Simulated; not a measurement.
C3H9NSi: single-point calculation

The run: single-point calculation of C3H9NSi, SMILES CC=C[SiH2]N. Method and program: RKS PBE/STO-3G.

Some settings of this run were made unusual or wrong on purpose. The geometry comes from this level: PBE0-D4/def2-TZVP.

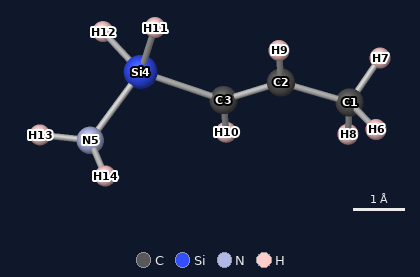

The structure as given in the input (ball-and-stick view, seen at a tilt; atoms are numbered from 1 in the order of the input). Bond lengths as drawn: C–C 1.33 to 1.49 Å, C–H 1.09 Å, C–Si 1.85 Å, H–N 1.01 Å, H–Si 1.49 to 1.50 Å and N–Si 1.72 Å.

## Input
```yaml
crystal:
  periodic: [false, false, false]
  atoms:
    - {symbol: C, position_ang: [-1.809983, 1.416454, 1.176143]}
    - {symbol: C, position_ang: [-0.612589, 0.573527, 0.904016]}
    - {symbol: C, position_ang: [-0.430428, -0.203766, -0.164316]}
    - {symbol: Si, position_ang: [1.094597, -1.224556, -0.401586]}
    - {symbol: N, position_ang: [1.839130, -0.835020, -1.903220]}
    - {symbol: H, position_ang: [-1.528832, 2.469461, 1.280826]}
    - {symbol: H, position_ang: [-2.281124, 1.126988, 2.121194]}
    - {symbol: H, position_ang: [-2.550920, 1.332019, 0.379460]}
    - {symbol: H, position_ang: [0.170208, 0.610235, 1.662803]}
    - {symbol: H, position_ang: [-1.217448, -0.230070, -0.918806]}
    - {symbol: H, position_ang: [1.933381, -0.994258, 0.816407]}
    - {symbol: H, position_ang: [0.799425, -2.682117, -0.482723]}
    - {symbol: H, position_ang: [2.455149, -1.498746, -2.343559]}
    - {symbol: H, position_ang: [2.126332, 0.110651, -2.097838]}
basis:
  gaussian: {orbitals: STO-3G, final_grid: {core_spheres: 1, valence_spheres: 1, degree: 1}}
hamiltonian: {xc: {name: PBE}}
```

Run on 4 threads of Arm Neoverse V1, 23 GiB of memory available, shared host.

Run as:
```bash
dft run in.yaml --threads 4 --pin off --events-out ev --progress --plain --max-ram 10444MiB
```

## The program's output
```
Functional definition: PBE
  name "PBE"
  cite "Perdew, Burke & Ernzerhof, Phys. Rev. Lett. 77, 3865 (1996) doi:10.1103/PhysRevLett.77.3865"
  parent pbe
  parameter kappa = 0.804
  parameter beta = 0.06672455060314922
  exchange = pbe_x(kappa = kappa, mu = beta*pi^2/3)
  correlation = pbe_c(beta = beta)
495 factors; integrals over basis functions are off by at most 5.2e-5 eV
mean field evaluation 1: about -12462.5440 eV, gradient 2.5e1 eV
mean field evaluation 2: about -12461.4748 eV, gradient 3.2e1 eV
mean field evaluation 4: about -12464.4579 eV, gradient 3.2e0 eV
mean field evaluation 8: about -12417.0419 eV, gradient 1.6e1 eV
mean field evaluation 16: about -12418.0286 eV, gradient 1.1e-3 eV
mean field -12418.02862297 eV, -456.3541346522 hartree, gradient 1.5e-5 eV, S^2 0.000000; 0 other end points of the search recorded, 0 dependent functions left out
reference -12418.02862358 eV, -456.3541346744 hartree; 24, 24 occupied and 14, 14 virtual orbitals, 495 factors
Total energy: -12418.02862358 eV, -456.3541346744 hartree
```

## What the run reported

```tsv
quantity	value
outcome	converged
total energy	−12418.0286 eV
SCF solution under orbital rotations	stable
peak memory	0.09 GiB
```

## What went wrong

A setting was made wrong on purpose: grid. The run converged all the same; its numbers are those of the faulty input and shouldn't be used.

Cost: the run behind this (14 atoms in its input) took 0.2 s of wall time on 4 threads of Arm Neoverse V1. The machine was shared with other jobs. The program was a development build.
